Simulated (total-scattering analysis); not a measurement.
# LiCl at different temperatures

Here are three simulated samples of LiCl that differ in temperature. The method: classical molecular dynamics, Lennard-Jones and Coulomb ion parameters for SPC/E (Joung and Cheatham, J. Phys. Chem. B 112, 9020 (2008)), full charges. Each curve is an average over some 8 ps. The melt was made from a random start and cooled at 100 K/ps.

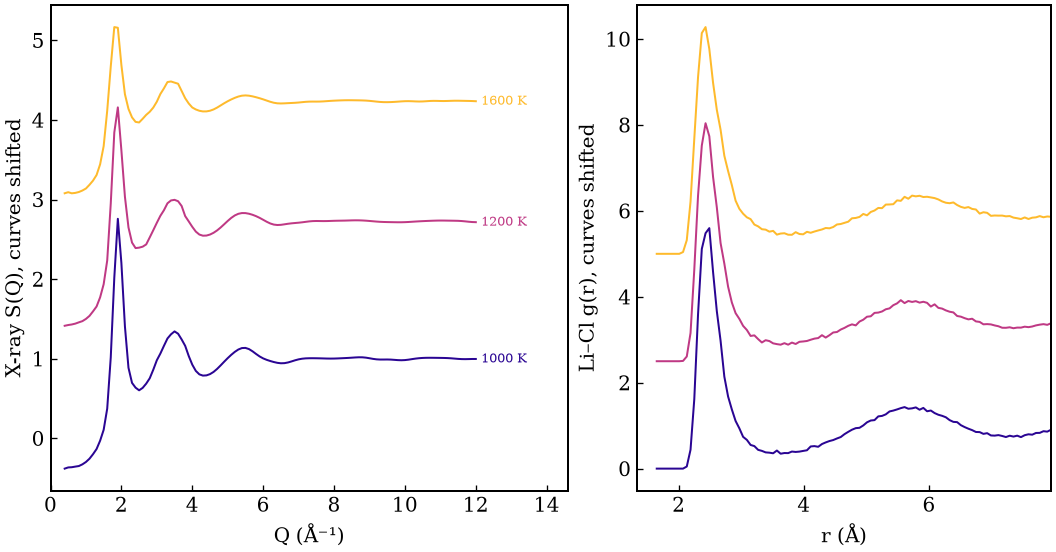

| temperature (K) | density (g/cm³) | highest peak of S(Q) (Å⁻¹) | S there | Li–Cl distance (Å) | Cl around Li up to 3.7 Å |
| --- | --- | --- | --- | --- | --- |
| 1000 | 1.29 | 1.91 | 2.76 | 2.46 | 4.4 |
| 1200 | 1.21 | 1.88 | 2.45 | 2.44 | 4.3 |
| 1600 | 1.06 | 1.85 | 2.02 | 2.42 | 4.0 |

On cooling from 1600 to 1000 K the highest peak of S(Q) grows from 2.02 to 2.76: the colder the sample, the sharper its local order. The hottest sample is 18.3 % less dense than the coldest. S(Q) may fall below zero in this (Faber–Ziman) form, because a smooth part from the difference between the atoms, ⟨f²⟩ − ⟨f⟩², is taken off first.

Run time: 54 s on 1 thread of Arm Neoverse V2, shared host (LAMMPS, dynamics of 29114 steps in all, LiCl, 600 atoms).
